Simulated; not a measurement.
# BN: biaxial against axial strain

Aim: for BN, map the energy over biaxial and axial strain.

Computed with an electronic-structure code (DFT PBE, scalar-relativistic, plane waves, PAW, unless a step's input says otherwise).

## Step 1: Starting point

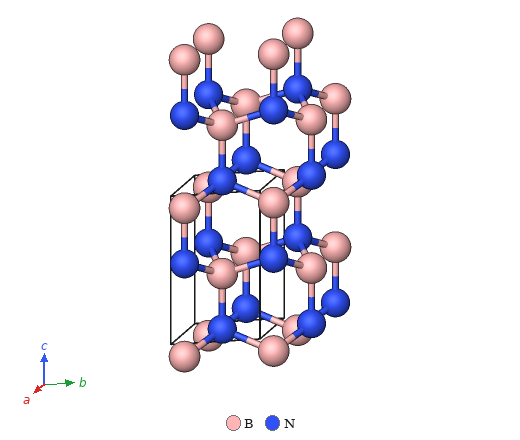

Start, viewed slightly off an axis; boron pink, nitrogen blue. 2×2×2 cells are drawn. Atoms on the faces are drawn again on the opposite ones.

Structure file:

```cif
data_structure
_symmetry_space_group_name_H-M 'P6_3mc'
_symmetry_Int_Tables_number 186
_cell_length_a 2.5539
_cell_length_b 2.5539
_cell_length_c 4.2269
_cell_angle_alpha 90.000
_cell_angle_beta 90.000
_cell_angle_gamma 120.000
_cell_volume 23.88
loop_
_atom_site_label
_atom_site_type_symbol
_atom_site_symmetry_multiplicity
_atom_site_Wyckoff_symbol
_atom_site_fract_x
_atom_site_fract_y
_atom_site_fract_z
_atom_site_occupancy
B1 B 2 b 0.66667 0.33333 0.99972 1
N1 N 2 b 0.66667 0.33333 0.62528 1
```

It goes back to an entry of the Materials Project, which need not be the stable form.

The cell is taken as given, not relaxed at this level.

## Step 2: Zero of energy

Reference values: F = -1084.4829 eV; pressure -0.04 GPa; largest force 0.016 eV/Å; gap on the mesh 5.21 eV. It was computed beforehand with the settings of the runs below.

## Step 3: Setting up biaxial against axial strain

The cell is strained by p along both x and y and by q along z, with fractional coordinates fixed.

## Step 4: Point p = -0.080, q = -0.080

input.yaml reads:

```yaml
crystal:
  lattice:
    - [2.3496244336, 0.0, 0.0]
    - [-1.1748122168, 2.0348344488, 0.0]
    - [0.0, 0.0, 3.8887066]
  atoms:
    - { symbol: B, position: [0.6666666667, 0.3333333333, 0.999724] }
    - { symbol: B, position: [0.3333333333, 0.6666666667, 0.499724] }
    - { symbol: "N", position: [0.6666666667, 0.3333333333, 0.625276] }
    - { symbol: "N", position: [0.3333333333, 0.6666666667, 0.125276] }
basis:
  ecutwfc: 420
kpoints:
  mp_grid: { grid: [12, 12, 6] }
hamiltonian:
  xc: pbe
scf:
  occupations: { method: gaussian, width: 0.05 }
output:
  forces: true
  stress: true
  eigenvalues: true
```

On the command line:

```bash
$ dft run input.yaml --threads 1 --pin off --max-ram 2560MiB --backend cpu --events-out ev --progress --plain --runs-dir out
```

What it wrote, shortened:

```text
Warning: RAYON_NUM_THREADS=1 ignored (pool sized by the plan → 1); use --threads N
[...]
Pseudopotentials: kind: paw
Pseudopotential: B, paw, valence charge 3, recommended cutoff 420 eV (normal), B.paw
Pseudopotential: N, paw, valence charge 5, recommended cutoff 420 eV (normal), N.paw
Functional definition: PBE
[...]
Crystal: 4 atoms, lattice volume = 18.592 Å³
Basis set: ecut = 420 eV, 373 PW (Γ), exchange–correlation on 32×32×54 points (8 copies of the dense FFT grid, shifted against one another)
Bands: 12, of which v1, the nominal top of the filled ones, is band 8 counted from 1 (7 counted from 0)
Symmetry: 12 space group operations
Space group: P63mc (ITA 186), of the structure as read, at distance tolerance 2.6e-5 Å
[...]
SCF converged after 6 iterations
Free energy (F): -1082.494269 eV
[...]
E sigma→0 (E₀):  -1082.494269 eV
Fermi energy:    18.009827 eV
[...]
--- Forces (eV/Å), atoms counted from 1 ---
  atom   1  B      0.00000000     0.00000000    -0.22517194
  atom   2  B      0.00000000    -0.00000000    -0.22517194
  atom   3  N     -0.00000000    -0.00000000     0.22517191
  atom   4  N      0.00000000     0.00000000     0.22517191
[...]
--- Stress (GPa, compression-positive) ---
      146.025538       0.000000       0.000000
        0.000000     146.025538       0.000000
        0.000000       0.000000     147.110829
  P = ⅓ Tr σ = 146.3873 GPa (1463.873 kbar)
--- Band table (eV; the first three rows and the last of 76) ---
  k-point 0: bands = ["-7.7845", "-2.4312", "2.2395", "12.9755", "12.9755", "15.2973", "15.6753", "15.6753", "25.0421", "25.0421", "25.5409", "28.3719"]
[...]
```

Wall time 1.7 s (1 thread of Intel Xeon Platinum 8259CL at 2.50GHz (Skylake/Cascade Lake), shared host); peak memory 0.34 GiB.

## Step 5: p = -0.080, q = 0.000

input.yaml: that of step 4 with these lines changed.

```diff
@@ -4,3 +4,3 @@
     - [-1.1748122168, 2.0348344488, 0.0]
-    - [0.0, 0.0, 3.8887066]
+    - [0.0, 0.0, 4.226855]
   atoms:
```

On the command line:

```bash
$ dft run input.yaml --threads 1 --pin off --max-ram 2560MiB --backend cpu --events-out ev --progress --plain --runs-dir out
```

What it wrote, shortened:

```text
[...]
SCF converged after 6 iterations
Free energy (F): -1083.235029 eV
[...]
E sigma→0 (E₀):  -1083.235029 eV
Fermi energy:    16.477650 eV
[...]
--- Forces (eV/Å), atoms counted from 1 ---
  atom   1  B     -0.00000000     0.00000000    -0.65923445
  atom   2  B      0.00000000    -0.00000000    -0.65923445
  atom   3  N     -0.00000000    -0.00000000     0.65923305
  atom   4  N      0.00000000     0.00000000     0.65923305
[...]
--- Stress (GPa, compression-positive) ---
      125.888157      -0.000000      -0.000000
        0.000000     125.888157       0.000000
       -0.000000       0.000000      12.523386
  P = ⅓ Tr σ = 88.0999 GPa (880.999 kbar)
--- Band table (eV; the first three rows and the last of 76) ---
  k-point 0: bands = ["-8.2964", "-4.1970", "1.3412", "12.3958", "12.3958", "13.2461", "14.2338", "14.2338", "20.6888", "24.0852", "24.0852", "27.3996"]
[...]
```

It took 1.8 s on 1 thread of Intel Xeon Platinum 8259CL at 2.50GHz (Skylake/Cascade Lake), shared host; peak memory 0.35 GiB.

## Step 6: At p = -0.080, q = 0.080

input.yaml: that of step 5 with these lines changed.

```diff
@@ -4,3 +4,3 @@
     - [-1.1748122168, 2.0348344488, 0.0]
-    - [0.0, 0.0, 4.226855]
+    - [0.0, 0.0, 4.5650034]
   atoms:
```

On the command line:

```bash
$ dft run input.yaml --threads 1 --pin off --max-ram 2560MiB --backend cpu --events-out ev --progress --plain --runs-dir out
```

What it wrote, shortened:

```text
Warning: RAYON_NUM_THREADS=1 ignored (pool sized by the plan → 1); use --threads N
[...]
Pseudopotentials: kind: paw
Pseudopotential: B, paw, valence charge 3, recommended cutoff 420 eV (normal), B.paw
Pseudopotential: N, paw, valence charge 5, recommended cutoff 420 eV (normal), N.paw
Functional definition: PBE
[...]
Crystal: 4 atoms, lattice volume = 21.826 Å³
[...]
  atom   3  N      0.00000000    -0.00000000    -0.20016883
  atom   4  N     -0.00000000     0.00000000    -0.20016883
[...]
--- Stress (GPa, compression-positive) ---
      110.459576       0.000000       0.000000
        0.000000     110.459576       0.000000
        0.000000       0.000000     -63.084929
  P = ⅓ Tr σ = 52.6114 GPa (526.114 kbar)
--- Band table (eV; the first three rows and the last of 76) ---
  k-point 0: bands = ["-8.7815", "-5.6923", "0.6880", "11.3151", "11.8349", "11.8349", "13.0820", "13.0820", "16.6375", "23.2041", "23.2041", "25.6679"]
[...]
```

Wall time 1.8 s (1 thread of Intel Xeon Platinum 8259CL at 2.50GHz (Skylake/Cascade Lake), shared host); peak memory 0.36 GiB.

## Step 7: Point p = 0.000, q = -0.080

input.yaml: that of step 6 with these lines changed.

```diff
@@ -2,5 +2,5 @@
   lattice:
-    - [2.3496244336, 0.0, 0.0]
-    - [-1.1748122168, 2.0348344488, 0.0]
-    - [0.0, 0.0, 4.5650034]
+    - [2.5539396017, 0.0, 0.0]
+    - [-1.2769698009, 2.2117765748, 0.0]
+    - [0.0, 0.0, 3.8887066]
   atoms:
```

On the command line:

```bash
$ dft run input.yaml --threads 1 --pin off --max-ram 2560MiB --backend cpu --events-out ev --progress --plain --runs-dir out
```

What it wrote, shortened:

```text
[...]
SCF converged after 6 iterations
Free energy (F): -1083.899616 eV
[...]
E sigma→0 (E₀):  -1083.899616 eV
Fermi energy:    15.223416 eV
[...]
--- Forces (eV/Å), atoms counted from 1 ---
  atom   1  B     -0.00000000    -0.00000000     0.79784309
  atom   2  B      0.00000000     0.00000000     0.79784309
  atom   3  N      0.00000000     0.00000000    -0.79783888
  atom   4  N     -0.00000000    -0.00000000    -0.79783888
[...]
--- Stress (GPa, compression-positive) ---
        6.539155      -0.000000       0.000000
        0.000000       6.539155      -0.000000
        0.000000      -0.000000     108.887532
  P = ⅓ Tr σ = 40.6553 GPa (406.553 kbar)
--- Band table (eV; the first three rows and the last of 76) ---
  k-point 0: bands = ["-8.7370", "-3.4680", "1.2033", "9.5393", "9.5393", "12.3312", "12.5357", "12.5357", "20.4088", "20.4088", "21.2454", "23.0209"]
[...]
```

Wall time 1.8 s (1 thread of Intel Xeon Platinum 8259CL at 2.50GHz (Skylake/Cascade Lake), shared host); peak memory 0.36 GiB.

## Step 8: p = 0.000, q = 0.080

input.yaml: that of step 7 with these lines changed.

```diff
@@ -4,3 +4,3 @@
     - [-1.2769698009, 2.2117765748, 0.0]
-    - [0.0, 0.0, 3.8887066]
+    - [0.0, 0.0, 4.5650034]
   atoms:
```

On the command line:

```bash
$ dft run input.yaml --threads 1 --pin off --max-ram 2560MiB --backend cpu --events-out ev --progress --plain --runs-dir out
```

What it wrote, shortened:

```text
[...]
SCF converged after 6 iterations
Free energy (F): -1084.079379 eV
[...]
E sigma→0 (E₀):  -1084.079379 eV
Fermi energy:    12.579628 eV
[...]
--- Forces (eV/Å), atoms counted from 1 ---
  atom   1  B      0.00000000     0.00000000     0.55830152
  atom   2  B     -0.00000000    -0.00000000     0.55830152
  atom   3  N      0.00000000    -0.00000000    -0.55830280
  atom   4  N      0.00000000     0.00000000    -0.55830280
[...]
--- Stress (GPa, compression-positive) ---
       -3.222905      -0.000000       0.000000
       -0.000000      -3.222905       0.000000
        0.000000       0.000000     -61.100301
  P = ⅓ Tr σ = -22.5154 GPa (-225.154 kbar)
--- Band table (eV; the first three rows and the last of 76) ---
  k-point 0: bands = ["-9.4930", "-6.3597", "-0.2598", "8.5989", "8.5989", "9.4365", "10.0581", "10.0581", "15.6917", "18.7136", "18.7136", "19.9376"]
[...]
```

Run time: 2 s. Hardware: 1 thread of Intel Xeon Platinum 8259CL at 2.50GHz (Skylake/Cascade Lake), shared host; peak memory 0.36 GiB.

## Step 9: At p = 0.080, q = -0.080

input.yaml: that of step 8 with these lines changed.

```diff
@@ -2,5 +2,5 @@
   lattice:
-    - [2.5539396017, 0.0, 0.0]
-    - [-1.2769698009, 2.2117765748, 0.0]
-    - [0.0, 0.0, 4.5650034]
+    - [2.7582547698, 0.0, 0.0]
+    - [-1.3791273849, 2.3887187008, 0.0]
+    - [0.0, 0.0, 3.8887066]
   atoms:
```

On the command line:

```bash
$ dft run input.yaml --threads 1 --pin off --max-ram 2560MiB --backend cpu --events-out ev --progress --plain --runs-dir out
```

What it wrote, shortened:

```text
[...]
SCF converged after 6 iterations
Free energy (F): -1083.220955 eV
[...]
E sigma→0 (E₀):  -1083.220955 eV
Fermi energy:    12.499545 eV
[...]
--- Forces (eV/Å), atoms counted from 1 ---
  atom   1  B     -0.00000000     0.00000000     0.90155297
  atom   2  B      0.00000000    -0.00000000     0.90155297
  atom   3  N      0.00000000    -0.00000000    -0.90154067
  atom   4  N      0.00000000     0.00000000    -0.90154067
[...]
--- Stress (GPa, compression-positive) ---
      -56.176071       0.000000       0.000000
        0.000000     -56.176071       0.000000
       -0.000000       0.000000      80.707172
  P = ⅓ Tr σ = -10.5483 GPa (-105.483 kbar)
--- Band table (eV; the first three rows and the last of 76) ---
  k-point 0: bands = ["-9.5255", "-4.4726", "0.3565", "6.8998", "6.8998", "9.5688", "10.1292", "10.1292", "15.7475", "16.7727", "16.7727", "18.0886"]
[...]
```

It took 2 s on 1 thread of Intel Xeon Platinum 8259CL at 2.50GHz (Skylake/Cascade Lake), shared host; peak memory 0.36 GiB.

## Step 10: At p = 0.080, q = 0.000

input.yaml: that of step 9 with these lines changed.

```diff
@@ -4,3 +4,3 @@
     - [-1.3791273849, 2.3887187008, 0.0]
-    - [0.0, 0.0, 3.8887066]
+    - [0.0, 0.0, 4.226855]
   atoms:
```

On the command line:

```bash
$ dft run input.yaml --threads 1 --pin off --max-ram 2560MiB --backend cpu --events-out ev --progress --plain --runs-dir out
```

What it wrote, shortened:

```text
Warning: RAYON_NUM_THREADS=1 ignored (pool sized by the plan → 1); use --threads N
[...]
Pseudopotentials: kind: paw
Pseudopotential: B, paw, valence charge 3, recommended cutoff 420 eV (normal), B.paw
Pseudopotential: N, paw, valence charge 5, recommended cutoff 420 eV (normal), N.paw
Functional definition: PBE
[...]
Crystal: 4 atoms, lattice volume = 27.849 Å³
[...]
  atom   3  N      0.00000000    -0.00000000     0.13987720
  atom   4  N     -0.00000000     0.00000000     0.13987720
[...]
--- Stress (GPa, compression-positive) ---
      -56.955795       0.000000       0.000000
        0.000000     -56.955795       0.000000
        0.000000       0.000000      -7.707654
  P = ⅓ Tr σ = -40.5397 GPa (-405.397 kbar)
--- Band table (eV; the first three rows and the last of 76) ---
  k-point 0: bands = ["-9.8098", "-5.8025", "-0.4948", "6.5223", "6.5223", "8.6207", "8.8470", "8.8470", "15.1512", "15.9129", "15.9129", "16.4946"]
[...]
```

Run time: 2.2 s. Hardware: 1 thread of Intel Xeon Platinum 8259CL at 2.50GHz (Skylake/Cascade Lake), shared host; peak memory 0.37 GiB.

## Step 11: At p = 0.080, q = 0.080

input.yaml: that of step 10 with these lines changed.

```diff
@@ -4,3 +4,3 @@
     - [-1.3791273849, 2.3887187008, 0.0]
-    - [0.0, 0.0, 4.226855]
+    - [0.0, 0.0, 4.5650034]
   atoms:
```

On the command line:

```bash
$ dft run input.yaml --threads 1 --pin off --max-ram 2560MiB --backend cpu --events-out ev --progress --plain --runs-dir out
```

What it wrote, shortened:

```text
Warning: RAYON_NUM_THREADS=1 ignored (pool sized by the plan → 1); use --threads N
[...]
Pseudopotentials: kind: paw
Pseudopotential: B, paw, valence charge 3, recommended cutoff 420 eV (normal), B.paw
Pseudopotential: N, paw, valence charge 5, recommended cutoff 420 eV (normal), N.paw
Functional definition: PBE
[...]
Crystal: 4 atoms, lattice volume = 30.077 Å³
[...]
  atom   3  N     -0.00000000     0.00000000    -0.15451174
  atom   4  N     -0.00000000    -0.00000000    -0.15451174
[...]
--- Stress (GPa, compression-positive) ---
      -55.230363       0.000000      -0.000000
        0.000000     -55.230363       0.000000
       -0.000000      -0.000000     -56.265286
  P = ⅓ Tr σ = -55.5753 GPa (-555.753 kbar)
--- Band table (eV; the first three rows and the last of 76) ---
  k-point 0: bands = ["-10.0904", "-6.9841", "-1.0671", "6.1304", "6.1304", "7.5851", "7.7878", "7.7878", "14.3250", "14.5875", "15.1709", "15.1709"]
[...]
```

It took 2.3 s on 1 thread of Intel Xeon Platinum 8259CL at 2.50GHz (Skylake/Cascade Lake), shared host; peak memory 0.37 GiB.

## Step 12: At p = -0.080, q = -0.040

input.yaml: that of step 11 with these lines changed.

```diff
@@ -2,5 +2,5 @@
   lattice:
-    - [2.7582547698, 0.0, 0.0]
-    - [-1.3791273849, 2.3887187008, 0.0]
-    - [0.0, 0.0, 4.5650034]
+    - [2.3496244336, 0.0, 0.0]
+    - [-1.1748122168, 2.0348344488, 0.0]
+    - [0.0, 0.0, 4.0577808]
   atoms:
@@ -22 +22,5 @@
   eigenvalues: true
+  write_density: true
+  write_potential: true
+  elf: true
+  volumetric_format: npy
```

On the command line:

```bash
$ dft run input.yaml --threads 1 --pin off --max-ram 2560MiB --backend cpu --events-out ev --progress --plain --runs-dir out
```

What it wrote, shortened:

```text
[...]
SCF converged after 6 iterations
Free energy (F): -1083.033322 eV
[...]
E sigma→0 (E₀):  -1083.033322 eV
Fermi energy:    17.204387 eV
[...]
--- Forces (eV/Å), atoms counted from 1 ---
  atom   1  B      0.00000000    -0.00000000    -0.66175062
  atom   2  B      0.00000000     0.00000000    -0.66175062
  atom   3  N      0.00000000     0.00000000     0.66174873
  atom   4  N     -0.00000000    -0.00000000     0.66174873
[...]
--- Stress (GPa, compression-positive) ---
      135.272293      -0.000000       0.000000
        0.000000     135.272293       0.000000
       -0.000000       0.000000      70.204280
  P = ⅓ Tr σ = 113.5830 GPa (1135.830 kbar)
--- Band table (eV; the first three rows and the last of 76) ---
  k-point 0: bands = ["-8.0446", "-3.3472", "1.7483", "12.6851", "12.6851", "14.2638", "14.9145", "14.9145", "23.0276", "24.5513", "24.5513", "27.9740"]
[...]
```

It took 2.4 s on 1 thread of Intel Xeon Platinum 8259CL at 2.50GHz (Skylake/Cascade Lake), shared host; peak memory 0.35 GiB.

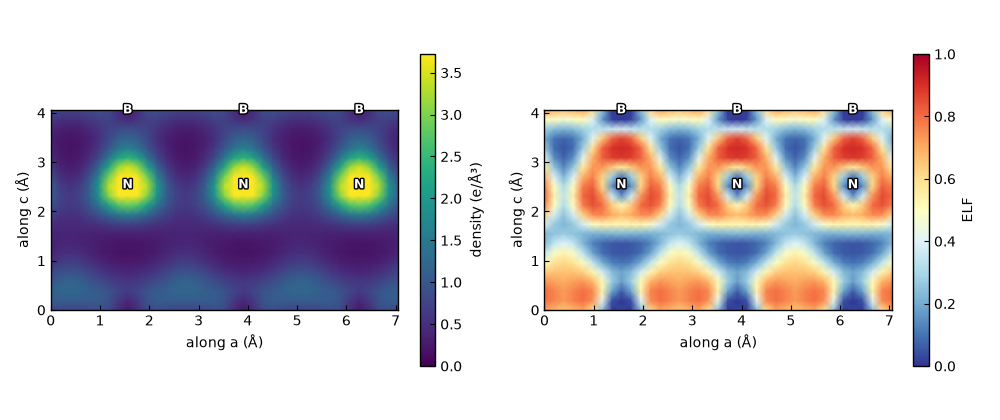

Density (left) and ELF (right) in a lattice plane of the grid's cell (edges 2.35 and 4.06 Å, at 0.333 of the third edge), which holds B and N. Only atoms in the plane are labelled. Both are smooth fields of the valence electrons: close to the nuclei they are not physical.

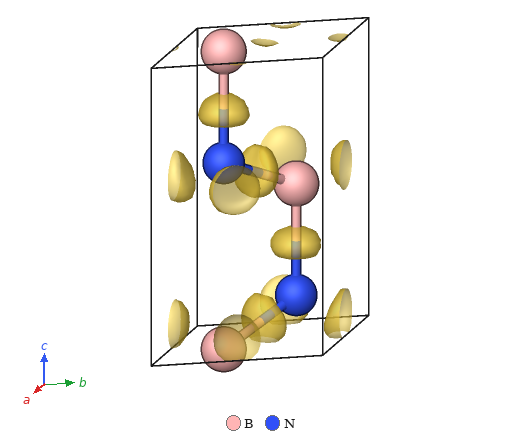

Surface of ELF = 0.85, drawn in one cell.

The highest ELF values outside the cores: 0.93 on the B–N line, 0.7 Å from B.

## Step 13: Point p = -0.080, q = 0.040

input.yaml: that of step 12 with these lines changed.

```diff
@@ -4,3 +4,3 @@
     - [-1.1748122168, 2.0348344488, 0.0]
-    - [0.0, 0.0, 4.0577808]
+    - [0.0, 0.0, 4.3959292]
   atoms:
@@ -22,5 +22 @@
   eigenvalues: true
-  write_density: true
-  write_potential: true
-  elf: true
-  volumetric_format: npy
```

On the command line:

```bash
$ dft run input.yaml --threads 1 --pin off --max-ram 2560MiB --backend cpu --events-out ev --progress --plain --runs-dir out
```

What it wrote, shortened:

```text
Warning: RAYON_NUM_THREADS=1 ignored (pool sized by the plan → 1); use --threads N
[...]
Pseudopotentials: kind: paw
Pseudopotential: B, paw, valence charge 3, recommended cutoff 420 eV (normal), B.paw
Pseudopotential: N, paw, valence charge 5, recommended cutoff 420 eV (normal), N.paw
Functional definition: PBE
[...]
Crystal: 4 atoms, lattice volume = 21.017 Å³
[...]
  atom   3  N      0.00000000    -0.00000000     0.34095506
  atom   4  N     -0.00000000     0.00000000     0.34095506
[...]
--- Stress (GPa, compression-positive) ---
      117.669532       0.000000       0.000000
        0.000000     117.669532       0.000000
        0.000000       0.000000     -30.703626
  P = ⅓ Tr σ = 68.2118 GPa (682.118 kbar)
--- Band table (eV; the first three rows and the last of 76) ---
  k-point 0: bands = ["-8.5416", "-4.9780", "0.9933", "12.1116", "12.1116", "12.2591", "13.6259", "13.6259", "18.5594", "23.6376", "23.6376", "26.4973"]
[...]
```

Run time: 1.8 s. Hardware: 1 thread of Intel Xeon Platinum 8259CL at 2.50GHz (Skylake/Cascade Lake), shared host; peak memory 0.36 GiB.

(Part 1 of 3 ends here.)
